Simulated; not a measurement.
## Electronic structure of CaMg in real space

Input file:

```
crystal:
  lattice:
    - [3.8902953072, 0.0, 0.0]
    - [0.0, 3.8902953072, 0.0]
    - [0.0, 0.0, 3.8902953072]
  atoms:
    - { symbol: Ca, position: [0.0213764553, 0.0, 0.0] }
    - { symbol: Mg, position: [0.4647510564, 0.5, 0.5] }
basis:
  ecutwfc: 520.0
kpoints:
  mp_grid: { grid: [12, 12, 12] }
hamiltonian:
  xc: lda
scf:
  occupations: { method: gaussian, width: 0.15 }
output:
  forces: true
  stress: true
  eigenvalues: true
  write_density: true
  write_potential: true
  elf: true
  volumetric_format: npy
```

Command:

```sh
dft run input.yaml --threads 1 --pin off --max-ram 2048MiB --backend cpu --events-out ev --progress --plain --runs-dir out
```

Below, planes, directions and counts refer to the conventional cell (a = 3.89 Å, b = 3.89 Å, c = 3.89 Å, α = 90.00°, β = 90.00°, γ = 90.00°).

Space group P4mm; a structure from a database of computed crystals, not necessarily the ambient phase; changed on purpose from its base cell (mode 4 frozen in at -0.136 Å, equal normal strain along x, y and z +0.0083); not relaxed (largest force 0.5 eV/Å).

These are results of DFT LDA, scalar-relativistic, plane waves, PAW, not measurements.

The density is the valence pseudo-density of a PAW calculation; it isn't the true density close to the nuclei.

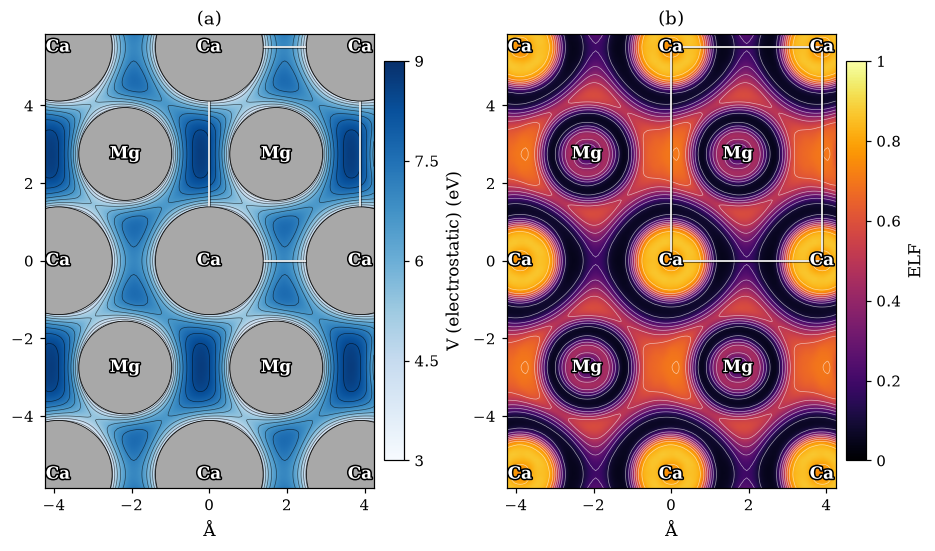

Figure 1. (a) electrostatic potential (local pseudopotential plus Hartree) felt by an electron; (b) electron localisation function on the (11̄0) plane of the conventional cell. Grey discs cover the atomic cores in the potential map.

Q: Read the bonding off the picture.

A:
- The section cuts through Ca and Mg sites.
- Ca–Mg (3.25 Å): the ELF is about 0.30 at the midpoint (no shared electron pair shows on this line).
- Ca–Mg (3.50 Å): the ELF is about 0.35 at the midpoint (no localised pair shows between them).
- The features right at Ca lie inside the PAW spheres, where the map follows smoothed inner orbitals and isn't to be read closely.
- Outside the cores the potential energy rises away from the atoms and is highest about 1.9 Å from the nearest atoms; its zero is arbitrary.

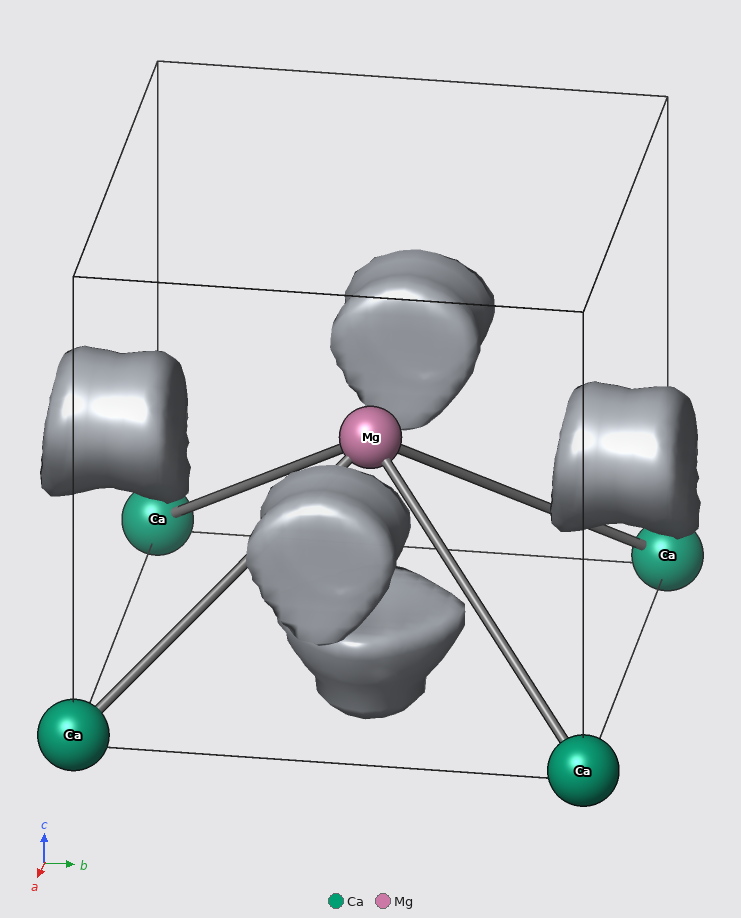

Figure 2. Isosurface of the ELF at 0.65 (grey), seen at an oblique angle. Core shells and regions of very low density are left out. Sticks mark near contacts.

Q: Describe the localisation domains.

A: At this value the surface marks out three pockets between the atoms, centred on no nucleus (multi-centre or interstitial), counted in one cell of 2 atoms. Regions shared between cells count once.

Q: Metal or insulator at this level of theory?

A: It is gapless in this calculation (a metal or semimetal).

The LDA single point behind this (2 atoms in its input) took 6.6 s of wall time on one thread of AMD EPYC 9R45 (Zen 5), with a peak memory of 0.55 GiB. The host was shared, and the program was a development build.
